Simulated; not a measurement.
Geometry relaxation of C₉HSi₈ (part 1 of 5)

C₉HSi₈ (slab, 18 atoms in the cell), computed with DFT r2SCAN, scalar-relativistic, plane waves, PAW, spin-polarised.

The structure derives from an entry of the Crystallography Open Database. The input holds or restrains some coordinates. Forces given for the steps count only the free coordinates. It belongs to a series of runs on one base structure; here: CH put at a top C site.

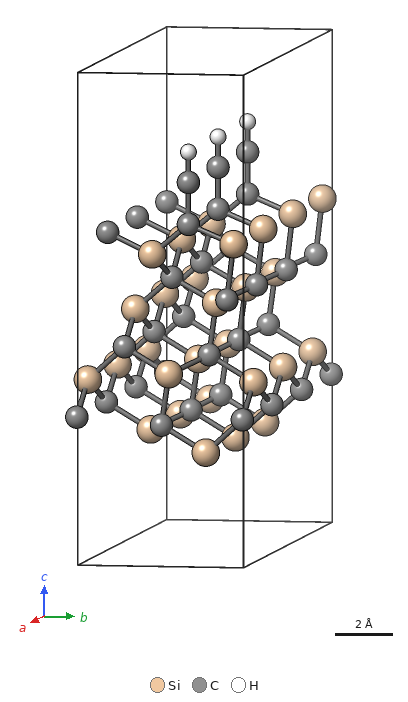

**Figure 1.** The starting structure (ball-and-stick view of the 3 × 1 repeat of the cell, with the vacuum cut short, seen slightly off an axis). An atom can appear more than once, as a periodic image.

Input file:
```yaml
crystal:
  lattice:
    - [3.0751950066, 0.0, 0.0]
    - [-1.5375975033, 5.7075920364, 0.0]
    - [0.0, 0.0, 28.4442851318]
  atoms:
    - { symbol: Si, position: [0.8752036702, 0.7504073404, 0.2988297987] }
    - { symbol: Si, position: [0.1433471044, 0.2866942087, 0.3126316644] }
    - { symbol: C, position: [0.7282157404, 0.4564314808, 0.329949768] }
    - { symbol: C, position: [0.9963591746, 0.9927183491, 0.3437516337] }
    - { symbol: Si, position: [0.484064275, 0.9681285499, 0.3816409928] }
    - { symbol: Si, position: [0.7522077091, 0.5044154182, 0.3954428584] }
    - { symbol: C, position: [0.3370763452, 0.6741526903, 0.4127609621] }
    - { symbol: C, position: [0.6052197793, 0.2104395586, 0.4265628278] }
    - { symbol: Si, position: [0.092176002, 0.184362298, 0.4647598133] }
    - { symbol: Si, position: [0.3602528435, 0.7205240275, 0.4796525333] }
    - { symbol: C, position: [0.9452334471, 0.8904371098, 0.4949898372] }
    - { symbol: C, position: [0.2137253434, 0.4274290435, 0.5082347796] }
    - { symbol: Si, position: [0.6975780041, 0.3950883895, 0.5466570978] }
    - { symbol: Si, position: [0.9671116676, 0.9343534212, 0.5665771853] }
    - { symbol: C, position: [0.5495157999, 0.099171582, 0.5707704676] }
    - { symbol: C, position: [0.8179906369, 0.6350007555, 0.5879043691] }
    - { symbol: C, position: [0.8179906369, 0.6350007555, 0.6413421684], spin: 1.0 }
    - { symbol: H, position: [0.8179906369, 0.6350007555, 0.68001426] }
basis:
  ecutwfc: 500
kpoints:
  mp_grid: { grid: [9, 5, 1] }
hamiltonian:
  xc: r2scan
scf:
  occupations: { method: gaussian, width: 0.05 }
output:
  forces: true
  eigenvalues: true
  populations: true
  write_density: true
  write_potential: true
  elf: true
  volumetric_format: npy
magnetization:
  spin_polarized: true
relax:
  adjacent_minimum: "off"
  f_tol: 0.03
  max_steps: 70
  constraints: [{ sites: [0, 1, 2, 3, 4, 5, 6, 7] }]
efield:
  axis: 3
  dipole_correction: true
  ramp_width: 0.04
```

Run on 2 threads of Arm Neoverse V2, 24 GiB of memory available, shared host.

Command:
```bash
dft run input.yaml --threads 2 --pin off --max-ram 5120MiB --backend cpu --events-out ev --progress --plain --runs-dir out
```

Log:
```
Engine: dft, aarch64-unknown-linux-gnu
Pseudopotentials: kind: paw
Pseudopotential: Si, paw, valence charge 4, recommended cutoff 500 eV (meta_gga), Si.paw
Pseudopotential: C, paw, valence charge 4, recommended cutoff 500 eV (meta_gga), C.paw
Pseudopotential: H, paw, valence charge 1, recommended cutoff 500 eV (meta_gga), H.paw
Functional definition: r2SCAN
  parameter k0 = 0.174
  parameter k1 = 0.065
  parameter a1 = 4.9479
  exchange = r2scan_x(k0 = k0, k1 = k1, a1 = a1)
  correlation = r2scan_c
Crystal: 18 atoms, lattice volume = 499.253 Å³
Basis set: ecut = 500 eV, 12763 PW (Γ), exchange–correlation on 96×180×864 points (64 copies of the dense FFT grid, shifted against one another)
Bands: 53, of which v1, the nominal top of the filled ones, is band 35 counted from 1 (34 counted from 0)
Symmetry: 1 space group operations
k-points: 23 of 45 (time reversal used)
Non-local potential: Si, projectors of the file, l = 0: 2, l = 1: 2, l = 2: 2
Non-local potential: C, projectors of the file, l = 0: 2, l = 1: 2, l = 2: 1
Non-local potential: H, projectors of the file, l = 0: 2, l = 1: 1
PAW form: soft (Blöchl's): semilocal exchange-correlation on the pseudo side does not see the compensation charge
PAW frozen core: Si, regenerated for the run's functional (the file was generated under x = pbe(κ = 0.804, μ = 0.2195149727645171), c = pbe(β = 0.06672455060314922))
PAW frozen core: C, regenerated for the run's functional (the file was generated under x = pbe(κ = 0.804, μ = 0.2195149727645171), c = pbe(β = 0.06672455060314922))
PAW one-centre angular grid: Si, 302 points (default); XC on 160 Gauss nodes
PAW one-centre angular grid: C, 302 points (default); XC on 239 of its mesh's 2573 points in the sphere
PAW one-centre angular grid: H, 302 points (default); XC on 160 Gauss nodes
Initial density: superposition of atomic densities (neutral atoms: chi_scale 0, normalization atom)
Starting moments: Σ|m| = 1 μB on 1 of 18 sites
Initial wavefunctions: pseudopotential atomic-orbital guess
Functional: x = r2scan, c = r2scan; τ floored in thin density (d = 2e-4 eV/Å³)
SCF iter   1: F=—  HF=-7400.478297 eV  |F-HF|=—  |Δ(HF+E_count)|=         —  Δρ=4.48e-2 (↑4.37e-2 ↓4.48e-2)  dr2=7.81e1  dr2_τ=1.27e0  dr2_m=1.00e-1  M=1.000 μB ∫|m|=1.148 μB  β_m=1.00  ethr=3.10e-3  p=0.000 e·Å  D=7.05e-8 V/Å  ΔV_dip=-0.00 eV  dr2_dipole=7.31e0  V_vac-E_F(+/−)=7.34/7.34 eV  ⟨swp⟩=8.3  Hψ=14124  notcnv=0  defer=332
efield: sawtooth ramp at fractional position 0.9694 (placed from the atoms, in the widest stretch of the axis that holds none; the zero of the levels goes with the place), width 0.0400; the density the first Hamiltonian is built on has a dipole p = 0.000 e·Å; the dipole correction subtracts the counter field D = 7.05e-8 V/Å, which shifts the + side's vacuum level by -0.00 eV against the − side's; the planar-averaged density in the ramp window peaks in size at 1.9e-7 e/Å³
preconditioner: auto → LDOS  [metal: Δε(μ)=0.042 eV  Ē_g=12.863 eV  σ=0.050 eV  W_gap=0.41  n_scr=46 (ndim 8)  ℏωp=13.8 eV  f_vac=0.539  D(μ)=1.89/eV (n_scr^D=6)]
spin=Collinear: LDOS preconditioning applied to the charge; magnetization (m = ρ↑ − ρ↓) channel mixes plain (no charge-response kernel on spin).
SCF iter   2: F=—  HF=-7396.724353 eV  |F-HF|=—  |Δ(HF+E_count)|=    3.75e0  Δρ=2.80e-2 (↑2.80e-2 ↓2.40e-2)  dr2=1.89e2  dr2_τ=4.17e-1  dr2_m=2.19e-1  M=0.111 μB ∫|m|=0.567 μB  β_m=0.30  ethr=3.10e-3  p=-0.631 e·Å  D=-2.29e-1 V/Å  ΔV_dip=6.50 eV  dr2_dipole=1.02e2  V_vac-E_F(+/−)=7.72/1.21 eV  ⟨swp⟩=8.6  Hψ=7624  notcnv=0  defer=571  κ⁻¹=1.0e0(r=1)
SCF iter   3: F=—  HF=-7388.496217 eV  |F-HF|=—  |Δ(HF+E_count)|=    8.23e0  Δρ=2.01e-2 (↑2.01e-2 ↓1.98e-2)  dr2=2.43e1  dr2_τ=2.13e-1  dr2_m=4.84e-2  M=0.929 μB ∫|m|=1.205 μB  β_m=1.00  ethr=3.10e-3  p=-0.011 e·Å  D=-4.09e-3 V/Å  ΔV_dip=0.12 eV  dr2_dipole=4.47e0  V_vac-E_F(+/−)=5.54/5.42 eV  ⟨swp⟩=5.5  Hψ=5160  notcnv=0  defer=565  κ⁻¹=1.1e-2(r=2)
SCF iter   4: F=—  HF=-7388.270428 eV  |F-HF|=—  |Δ(HF+E_count)|=   2.26e-1  Δρ=1.49e-2 (↑1.48e-2 ↓1.49e-2)  dr2=3.35e1  dr2_τ=1.32e-1  dr2_m=6.85e-3  M=0.987 μB ∫|m|=1.344 μB  β_m=1.00  ethr=3.10e-3  p=-0.073 e·Å  D=-2.65e-2 V/Å  ΔV_dip=0.75 eV  dr2_dipole=1.38e1  V_vac-E_F(+/−)=4.87/4.11 eV  ⟨swp⟩=3.9  Hψ=4939  notcnv=0  defer=591  κ⁻¹=3.9e-3(r=3)
SCF iter   5: F=—  HF=-7387.138077 eV  |F-HF|=—  |Δ(HF+E_count)|=    1.13e0  Δρ=7.83e-3 (↑7.83e-3 ↓7.50e-3)  dr2=3.82e0  dr2_τ=4.86e-2  dr2_m=4.01e-3  M=1.035 μB ∫|m|=1.419 μB  β_m=1.00  ethr=3.10e-3  p=0.067 e·Å  D=2.44e-2 V/Å  ΔV_dip=-0.69 eV  dr2_dipole=1.01e0  V_vac-E_F(+/−)=4.25/4.94 eV  ⟨swp⟩=3.9  Hψ=3587  notcnv=0  defer=576  κ⁻¹=4.0e-4(r=4)
SCF iter   6: F=—  HF=-7387.191537 eV  |F-HF|=—  |Δ(HF+E_count)|=   5.35e-2  Δρ=5.28e-3 (↑5.28e-3 ↓5.18e-3)  dr2=3.73e0  dr2_τ=1.42e-2  dr2_m=1.08e-3  M=1.075 μB ∫|m|=1.501 μB  β_m=1.00  ethr=3.10e-3  p=0.079 e·Å  D=2.86e-2 V/Å  ΔV_dip=-0.81 eV  dr2_dipole=1.33e0  V_vac-E_F(+/−)=3.99/4.80 eV  ⟨swp⟩=3.8  Hψ=3327  notcnv=0  defer=563  κ⁻¹=6.4e-5(r=5)
SCF iter   7: F=—  HF=-7387.153188 eV  |F-HF|=—  |Δ(HF+E_count)|=   3.83e-2  Δρ=1.91e-3 (↑1.91e-3 ↓1.66e-3)  dr2=3.13e-1  dr2_τ=4.82e-3  dr2_m=3.14e-3  M=1.233 μB ∫|m|=1.669 μB  β_m=1.20  ethr=3.10e-3  p=0.117 e·Å  D=4.23e-2 V/Å  ΔV_dip=-1.20 eV  dr2_dipole=1.32e-1  V_vac-E_F(+/−)=3.69/4.90 eV  ⟨swp⟩=3.0  Hψ=2875  notcnv=0  defer=529
Mixer restart at iter 7: flushing history
spin-set hold released at iteration 7 (site moments contracting): the magnetisation degrees of freedom join the quasi-Newton model from the next iteration; the mixer history was flushed
SCF iter   8: F=—  HF=-7387.194186 eV  |F-HF|=—  |Δ(HF+E_count)|=   4.10e-2  Δρ=2.46e-3 (↑2.46e-3 ↓2.42e-3)  dr2=2.22e-1  dr2_τ=7.99e-4  dr2_m=2.04e-2  M=1.718 μB ∫|m|=2.178 μB  β_m=0.56  ethr=4.54e-4  p=0.115 e·Å  D=4.17e-2 V/Å  ΔV_dip=-1.19 eV  dr2_dipole=9.14e-2  V_vac-E_F(+/−)=3.71/4.89 eV  ⟨swp⟩=2.8  Hψ=2311  notcnv=0  defer=527  κ⁻¹=1.0e0(r=1)
SCF iter   9: F=—  HF=-7387.490343 eV  |F-HF|=—  |Δ(HF+E_count)|=   2.96e-1  Δρ=5.47e-3 (↑4.22e-3 ↓5.47e-3)  dr2=5.45e-1  dr2_τ=3.94e-3  dr2_m=9.06e-2  M=2.906 μB ∫|m|=3.386 μB  β_m=1.20  ethr=3.21e-4  p=0.114 e·Å  D=4.14e-2 V/Å  ΔV_dip=-1.18 eV  dr2_dipole=1.87e-1  V_vac-E_F(+/−)=3.71/4.89 eV  ⟨swp⟩=4.0  Hψ=4089  notcnv=0  defer=531  κ⁻¹=1.0e0(r=1)
SCF iter  10: F=—  HF=-7387.622464 eV  |F-HF|=—  |Δ(HF+E_count)|=   1.32e-1  Δρ=3.83e-3 (↑1.95e-3 ↓3.83e-3)  dr2=5.88e-1  dr2_τ=2.36e-2  dr2_m=2.06e-2  M=3.000 μB ∫|m|=3.614 μB  β_m=1.20  ethr=3.21e-4  p=0.115 e·Å  D=4.18e-2 V/Å  ΔV_dip=-1.19 eV  dr2_dipole=1.64e-1  V_vac-E_F(+/−)=3.80/4.99 eV  ⟨swp⟩=5.1  Hψ=5249  notcnv=0  defer=555
Mixer restart at iter 10: flushing history
SCF iter  11: F=—  HF=-7387.743756 eV  |F-HF|=—  |Δ(HF+E_count)|=   1.21e-1  Δρ=1.58e-3 (↑1.43e-3 ↓1.58e-3)  dr2=3.55e-1  dr2_τ=3.00e-4  dr2_m=8.99e-4  M=3.000 μB ∫|m|=3.593 μB  β_m=1.19  ethr=3.21e-4  p=0.129 e·Å  D=4.67e-2 V/Å  ΔV_dip=-1.33 eV  dr2_dipole=1.44e-1  V_vac-E_F(+/−)=3.68/5.01 eV  ⟨swp⟩=5.4  Hψ=4393  notcnv=0  defer=563  κ⁻¹=1.0e0(r=1)
SCF iter  12: F=—  HF=-7387.707581 eV  |F-HF|=—  |Δ(HF+E_count)|=   3.62e-2  Δρ=8.47e-4 (↑8.47e-4 ↓8.40e-4)  dr2=1.38e-1  dr2_τ=1.41e-4  dr2_m=7.12e-4  M=3.000 μB ∫|m|=3.586 μB  β_m=1.20  ethr=3.21e-4  p=0.158 e·Å  D=5.74e-2 V/Å  ΔV_dip=-1.63 eV  dr2_dipole=7.08e-2  V_vac-E_F(+/−)=3.47/5.10 eV  ⟨swp⟩=4.6  Hψ=3159  notcnv=0  defer=572  κ⁻¹=2.9e-1(r=2)
SCF iter  13: F=—  HF=-7387.698839 eV  |F-HF|=—  |Δ(HF+E_count)|=   8.74e-3  Δρ=6.89e-4 (↑6.07e-4 ↓6.89e-4)  dr2=2.51e-2  dr2_τ=6.11e-5  dr2_m=3.68e-4  M=2.972 μB ∫|m|=3.548 μB  β_m=1.20  ethr=1.99e-4  p=0.198 e·Å  D=7.17e-2 V/Å  ΔV_dip=-2.04 eV  dr2_dipole=8.13e-3  V_vac-E_F(+/−)=3.20/5.24 eV  ⟨swp⟩=5.0  Hψ=3531  notcnv=0  defer=591  κ⁻¹=4.9e-2(r=3)
SCF iter  14: F=—  HF=-7387.695144 eV  |F-HF|=—  |Δ(HF+E_count)|=   3.70e-3  Δρ=3.47e-4 (↑3.45e-4 ↓3.47e-4)  dr2=5.66e-3  dr2_τ=1.53e-5  dr2_m=1.04e-4  M=2.960 μB ∫|m|=3.527 μB  β_m=1.20  ethr=3.64e-5  p=0.211 e·Å  D=7.64e-2 V/Å  ΔV_dip=-2.17 eV  dr2_dipole=1.68e-3  V_vac-E_F(+/−)=3.14/5.31 eV  ⟨swp⟩=3.7  Hψ=3537  notcnv=0  defer=584  κ⁻¹=1.6e-2(r=4)
SCF iter  15: F=—  HF=-7387.694447 eV  |F-HF|=—  |Δ(HF+E_count)|=   6.97e-4  Δρ=2.20e-4 (↑2.12e-4 ↓2.20e-4)  dr2=1.45e-3  dr2_τ=3.89e-6  dr2_m=5.32e-6  M=2.951 μB ∫|m|=3.518 μB  β_m=1.20  ethr=8.20e-6  p=0.221 e·Å  D=8.00e-2 V/Å  ΔV_dip=-2.28 eV  dr2_dipole=1.40e-5  V_vac-E_F(+/−)=3.07/5.35 eV  ⟨swp⟩=3.2  Hψ=3549  notcnv=0  defer=583  κ⁻¹=2.8e-3(r=5)
SCF iter  16: F=—  HF=-7387.694374 eV  |F-HF|=—  |Δ(HF+E_count)|=   7.37e-5  Δρ=1.05e-4 (↑9.79e-5 ↓1.05e-4)  dr2=2.73e-4  dr2_τ=7.40e-7  dr2_m=4.16e-6  M=2.953 μB ∫|m|=3.523 μB  β_m=1.20  ethr=2.10e-6  p=0.223 e·Å  D=8.09e-2 V/Å  ΔV_dip=-2.30 eV  dr2_dipole=2.53e-7  V_vac-E_F(+/−)=3.05/5.35 eV  ⟨swp⟩=2.9  Hψ=3519  notcnv=0  defer=577  κ⁻¹=7.1e-4(r=6)
SCF iter  17: F=—  HF=-7387.694400 eV  |F-HF|=—  |Δ(HF+E_count)|=   2.60e-5  Δρ=4.85e-5 (↑4.85e-5 ↓4.83e-5)  dr2=7.57e-5  dr2_τ=1.77e-7  dr2_m=7.62e-7  M=2.953 μB ∫|m|=3.525 μB  β_m=1.20  ethr=3.96e-7  p=0.223 e·Å  D=8.10e-2 V/Å  ΔV_dip=-2.30 eV  dr2_dipole=1.15e-6  V_vac-E_F(+/−)=3.05/5.35 eV  ⟨swp⟩=2.6  Hψ=3562  notcnv=0  defer=572  κ⁻¹=1.1e-4(r=7)
SCF iter  18: F=-7387.694398 eV  HF=-7387.694402 eV  |F-HF|=4.01e-6  |Δ(HF+E_count)|=   2.05e-6  Δρ=2.45e-5 (↑2.23e-5 ↓2.45e-5)  dr2=1.62e-5  dr2_τ=4.80e-8  dr2_m=2.64e-7  M=2.954 μB ∫|m|=3.528 μB  ethr=3.26e-8  p=0.223 e·Å  D=8.09e-2 V/Å  ΔV_dip=-2.30 eV  dr2_dipole=1.98e-9  V_vac-E_F(+/−)=3.05/5.35 eV  ⟨swp⟩=37.8  Hψ=38246  notcnv=0
at 1 of the mixer's solves, the last at iteration 9, it left a direction of its history that read negative out of its fit and stepped the other way along it
SCF 1 converged in 18 iterations: F = -7387.694398 eV  dr2 = 1.62e-5
  greatest PAW one-centre occupation: 0.696 electrons in one spin orbital (limit 2), on the C atom at site 14 (counted from 0), in its partial waves of l = 0
relax step   1: F+E_penalty+E_count = -7387.69439773 eV  Δ(F+E_penalty+E_count) = +0.000e0 eV  max|allowed force component| = 8.440e0 eV/Å  Δτ_max = 0.0000 Å  (18 SCF iters, dr2 threshold 2.25e-5 eV, accepted)
Initial density: handed on by an earlier stage of this run
Starting moments: Σ|m| = 1 μB on 1 of 18 sites; this step starts from the density that it was given
Initial wavefunctions: those handed on with the density
iter 1 solved again at ethr=1.95e-3 eV; its pass at ethr=3.10e-3 eV (dr2=1.35e0 eV) is discarded
```

The r2SCAN relaxation behind this (18 atoms in its input) needed 59 min of wall time on 2 threads of Arm Neoverse V2. The machine was shared, and the program was a development build.
